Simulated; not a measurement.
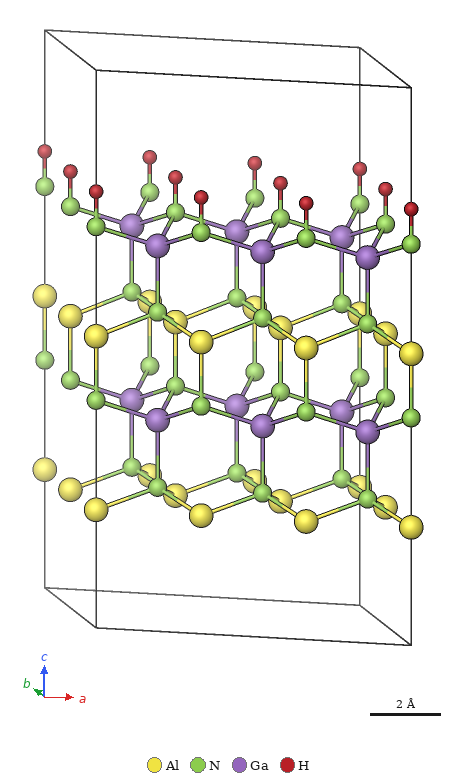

The structure (ball-and-stick view of the 3 × 2 repeat of the cell, with the vacuum cut short, seen slightly off an axis). An atom can appear more than once, as a periodic image.

# Single-point calculation of Al2Ga2HN4 (part 1 of 4)

- system: Al2Ga2HN4 (slab, 9 atoms in the cell)
- method: DFT, r2SCAN, plane waves, PAW, spin-polarised

The structure derives from a Materials Project entry. Figures and captions count atoms from 1; the log counts them from 0 in places.

### The input
```yaml
crystal:
  lattice:
    - [3.1433640897, 0.0, 0.0]
    - [-1.5716820448, 2.722233155, 0.0]
    - [0.0, 0.0, 27.2928586311]
  atoms:
    - { symbol: Al, position: [0.0, 0.0, 0.3114367797] }
    - { symbol: "N", position: [0.6666666667, 0.3333333333, 0.3325031802] }
    - { symbol: Ga, position: [0.6666666667, 0.3333333333, 0.40436516] }
    - { symbol: "N", position: [0.0, 0.0, 0.4286765515] }
    - { symbol: Al, position: [0.0, 0.0, 0.4972741681] }
    - { symbol: "N", position: [0.6666666667, 0.3333333333, 0.5201326375] }
    - { symbol: Ga, position: [0.6666666667, 0.3333333333, 0.5910759929] }
    - { symbol: "N", position: [0.0, 0.0, 0.6146880302] }
    - { symbol: H, position: [0.0, 0.0, 0.6522646865], spin: 1.0 }
basis:
  ecutwfc: 500
kpoints:
  mp_grid: { grid: [9, 9, 1] }
hamiltonian:
  xc: r2scan
scf:
  occupations: { method: gaussian, width: 0.05 }
output:
  forces: true
  eigenvalues: true
magnetization:
  spin_polarized: true
efield:
  axis: 3
  dipole_correction: true
  ramp_width: 0.04
```

Run on 2 threads of Intel Xeon (Granite Rapids), 32 GiB of memory available, shared host.

Launched with:
```bash
dft run input.yaml --threads 2 --pin off --max-ram 5120MiB --backend cpu --events-out ev --progress --plain --runs-dir out
```

### The program's output
```
Engine: dft, x86_64-unknown-linux-gnu
Pseudopotentials: kind: paw
Pseudopotential: Al, paw, valence charge 3, recommended cutoff 500 eV (meta_gga), Al.paw
Pseudopotential: N, paw, valence charge 5, recommended cutoff 500 eV (meta_gga), N.paw
Pseudopotential: Ga, paw, valence charge 13, recommended cutoff 500 eV (meta_gga), Ga.paw
Pseudopotential: H, paw, valence charge 1, recommended cutoff 500 eV (meta_gga), H.paw
Functional definition: r2SCAN
  parameter k0 = 0.174
  parameter k1 = 0.065
  parameter a1 = 4.9479
  exchange = r2scan_x(k0 = k0, k1 = k1, a1 = a1)
  correlation = r2scan_c
Crystal: 9 atoms, lattice volume = 233.544 Å³
Basis set: ecut = 500 eV, 5919 PW (Γ), exchange–correlation on 96×96×800 points (64 copies of the dense FFT grid, shifted against one another)
Bands: 36, of which v1, the nominal top of the filled ones, is band 27 counted from 1 (26 counted from 0)
Symmetry: 6 space group operations
k-points: 12 of 81 (time reversal used)
Non-local potential: Al, projectors of the file, l = 0: 2, l = 1: 2, l = 2: 1
Non-local potential: N, projectors of the file, l = 0: 2, l = 1: 2, l = 2: 1
Non-local potential: Ga, projectors of the file, l = 0: 2, l = 1: 2, l = 2: 3, l = 3: 1
Non-local potential: H, projectors of the file, l = 0: 2, l = 1: 1
PAW form: soft (Blöchl's): semilocal exchange-correlation on the pseudo side does not see the compensation charge
PAW frozen core: Al, regenerated for the run's functional (the file was generated under x = pbe(κ = 0.804, μ = 0.2195149727645171), c = pbe(β = 0.06672455060314922))
PAW frozen core: N, regenerated for the run's functional (the file was generated under x = pbe(κ = 0.804, μ = 0.2195149727645171), c = pbe(β = 0.06672455060314922))
PAW frozen core: Ga, regenerated for the run's functional (the file was generated under x = pbe(κ = 0.804, μ = 0.2195149727645171), c = pbe(β = 0.06672455060314922))
PAW one-centre angular grid: Al, 302 points (default); XC on 160 Gauss nodes
PAW one-centre angular grid: N, 302 points (default); XC on 160 Gauss nodes
PAW one-centre angular grid: Ga, 590 points (default); XC on 160 Gauss nodes
PAW one-centre angular grid: H, 302 points (default); XC on 160 Gauss nodes
Initial density: superposition of atomic densities (neutral atoms: chi_scale 0, normalization atom)
Starting moments: Σ|m| = 1 μB on 1 of 9 sites
Initial wavefunctions: pseudopotential atomic-orbital guess
Functional: x = r2scan, c = r2scan; τ floored in thin density (d = 2e-4 eV/Å³)
```

Run time: the run behind this (9 atoms in its input) took 2.9 min (wall time) on 2 threads of Intel Xeon 6975P-C (Granite Rapids). The machine was shared, and the program was a development build.
